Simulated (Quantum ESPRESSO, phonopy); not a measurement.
## PbSe: static energy against volume, fitted and tested on a withheld row

System: PbSe, 1 Pb and 1 Se in the cell, space group Fm-3m. From the study “PbSe (Fm-3m): phonons against volume”.

Method: DFT PBE+D3(BJ), scalar-relativistic, plane waves, GBRV ultrasoft pseudopotentials (Quantum ESPRESSO 7.5). Settings shared by all rows: cutoff 40 Ry, Gaussian occupations. The supercell is 7.2 Å across at its narrowest and was not tested against a larger one: only its own wavevectors are exact, and acoustic branches between them, with the entropy at low temperature, can be off.

Results; the value marked ? is withheld:

| volume (Å³/atom) | static energy (meV/atom) |
| --- | --- |
| 27.919 | 4.57 |
| 28.35 | 1.16 |
| 28.782 | 0.00 |
| 29.214 | 0.94 |
| 29.646 | 3.80 |
| 30.221 | ? |

What static energy should the row at volume = 30.221 Å³/atom hold? Fit a suitable law to the other rows.

**Law.** Energy against volume follows the Birch–Murnaghan form, which is a polynomial in the Eulerian strain: second order (which fixes B′ at 4), a parabola in t = (V/29.214)^(−2/3) − 1. In symbols, E = c0 + c1 t + c2 t², with static energy in meV/atom.

**Fit.** Least squares on 5 rows gives c0 = 0.93283, c1 = -195.215 and c2 = 10220.9.

| volume (Å³/atom) | t | computed | fit | computed − fit |
| --- | --- | --- | --- | --- |
| 27.919 | 0.030689 | 4.57 | 4.568 | 0.002 |
| 28.35 | 0.020216 | 1.16 | 1.163 | -0.003 |
| 28.782 | 0.0099814 | 0.00 | 0.003 | -0.003 |
| 29.214 | 0 | 0.94 | 0.933 | 0.007 |
| 29.646 | -0.0097384 | 3.80 | 3.803 | -0.003 |

The slope vanishes at t = 0.00955, so the minimum lies at V = 29.214 × (1 + t)^(−3/2) = 28.8 Å³/atom. There B = V d²E/dV² = (4/9)(1 + t)² (d²E/dt²) / V = 51.5 GPa.

**Prediction.** At volume = 30.221 Å³/atom, t = -0.022339, so the law predicts 10.395 meV/atom. The computed value is 10.28 meV/atom, 0.115 below the prediction. The row lies beyond the fitted rows, so this is an extrapolation. The miss is 28 times the rms residual of the fit, 0.004.

So the prediction fails: the law follows the fitted rows but not this one.

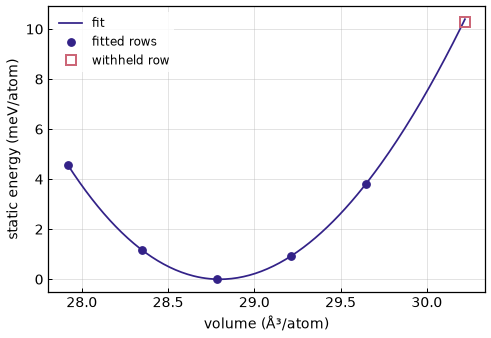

The rows, the fitted law and the withheld row.

Wall times in the study that this comes from, which may hold more runs than are used here (Quantum ESPRESSO's pw.x, PBE+D3(BJ), PbSe, cutoff 40 Ry), on shared hosts:

| run | atoms | k-mesh | supercell | hardware | runs | wall time |
| --- | --- | --- | --- | --- | --- | --- |
| SCF | 2 | 6×6×6 | – | 8 MPI ranks of Arm Neoverse V1 | 1 | 2.7 s |
| cell relaxation | 2 | 10×10×10 | – | 8 MPI ranks of Arm Neoverse V1 | 1 | 23 s |
| SCF | 2 | 10×10×10 | – | 8 MPI ranks of Arm Neoverse V1 | 6 | 5.9 to 6.4 s each |
| SCF | 16 in the unit cell | 4×4×4 | 2×2×2 | 4 MPI ranks of Arm Neoverse V1 | 5 | 7.9 to 8.5 min each |
| SCF | 16 in the unit cell | 5×5×5 | 2×2×2 | 4 MPI ranks of Arm Neoverse V1 | 2 | 11 min each |

[Hosts, paths, dates, database ids (printed as entryN), source tags and the programs' standing remarks are cut or masked in the printed files.]

[A step with changed settings may run another functional than the one named; its input shows which.]
